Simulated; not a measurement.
Sn2ClO2 (slab)

```yaml
crystal:
  lattice:
    - [3.82017, 0.00000, 0.00000]
    - [0.00000, 3.82017, 0.00000]
    - [0.00000, 0.00000, 19.36304]
  atoms:
    - { symbol: Sn, position: [0.50000, 0.00000, 0.20658] }
    - { symbol: O, position: [0.00000, 0.00000, 0.26760] }
    - { symbol: O, position: [0.50000, 0.50000, 0.26760] }
    - { symbol: Sn, position: [0.00000, 0.50000, 0.32862] }
    - { symbol: Cl, position: [0.00000, 0.00000, 0.42158] }
```

A point of a scan over the structure, not its minimum; not relaxed (largest force 0.7 eV/Å); PAW files of the earlier set (soft_1); spin-polarised.

Method: DFT PBE+D3(BJ), scalar-relativistic, plane waves, PAW.

In a PAW calculation such maps are meaningful between the atoms, not at the nuclei.

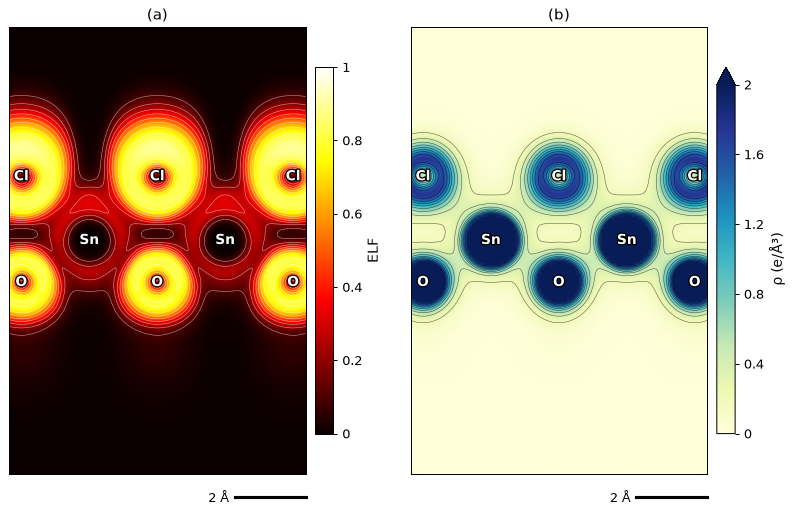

Figure 1. (a) electron localisation function; (b) valence electron density on the (100) plane of the calculation cell, a cut from vacuum to vacuum.

What does the map show?

- The plane passes through O, Sn and Cl nuclei.
- Sn–O (2.25 Å): ρ at the midpoint is about 0.45 e/Å³; the ELF peaks at about 0.85 in the valence shell of O, 0.6 Å from its nucleus, and is about 0.25 at the midpoint; no shared electron pair shows on this line.
- Sn–Cl (2.62 Å): ρ at the midpoint is about 0.36 e/Å³; the ELF peaks at about 0.85 in the valence shell of Cl, 0.8 Å from its nucleus, and drops to about 0.25 between the two atoms; no localised pair shows between them.
- The density dies away to nearly zero in the vacuum.
- The ELF also peaks beside Cl, away from the bonds: lone-pair regions.

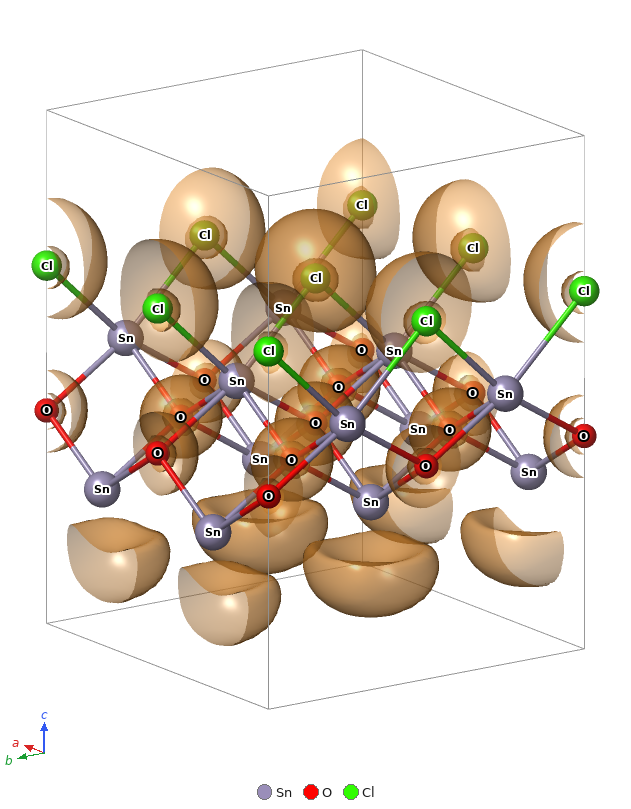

Figure 2. Isosurface of the ELF at 0.7 (orange), seen at an oblique angle. Core shells and regions of very low density are left out. Sticks mark near contacts.

Describe the localisation domains.

The ELF exceeds this value in one lobe on Sn, pointing away from the bonds (lone pairs), one region wrapped around Cl (its valence shell) and two regions wrapped around O (the valence shell of each), counted in one cell of 5 atoms. Counts are for one cell; the picture repeats the cell along the surface.

Does the calculation give a band gap?

It is metallic or semimetallic at this level of theory: no gap opens.

The PBE+D3(BJ) single point behind this (5 atoms in its input) took 41 s on one thread of Intel Xeon Platinum 8488C (Sapphire Rapids), with a peak memory of 0.59 GiB. Launch command: `dft run input.yaml --threads 1 --pin off --max-ram 3072MiB --backend cpu --events-out ev --progress --plain --runs-dir out`. The host was shared, so the time is rough. The program was a development build.
